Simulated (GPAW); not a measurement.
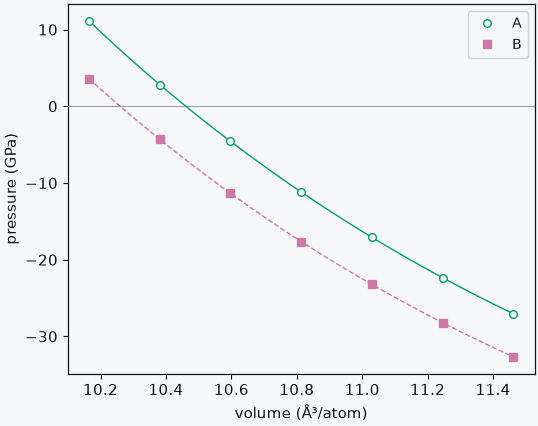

The figure shows the pressure against volume, with one curve for each functional, for TaN (space group Fm-3m). The labels are replaced by letters. In alphabetical order the cases are: PBEsol + D3(BJ); SCAN + D4.

Method: PAW DFT in plane waves, on a grid or in atomic orbitals, no spin polarisation; energies at scaled volumes of the given cell, shape and fractions fixed, counted from the fit's minimum, third-order Birch-Murnaghan fit (GPAW 26.7.0). All runs: no spin polarisation.

- k mesh: 8×8×8
- occupations: Fermi–Dirac
- smearing width: 0.05 eV
- wave cutoff: 800 eV

### Which letter stands for which functional?

A: SCAN + D4; B: PBEsol + D3(BJ).

Caveats: the fit and the printed pressures don't fully agree, or the minimum lies near the end of the range (SCAN + D4).

Wall-clock times with 2 atoms in the input: PBEsol+D3(BJ) equation of state, 1.8 min; SCAN+D4 equation of state, 5.7 min. They ran on one thread of Arm Neoverse V1. This isn't a like-for-like benchmark. The hosts were shared, so the times are rough.
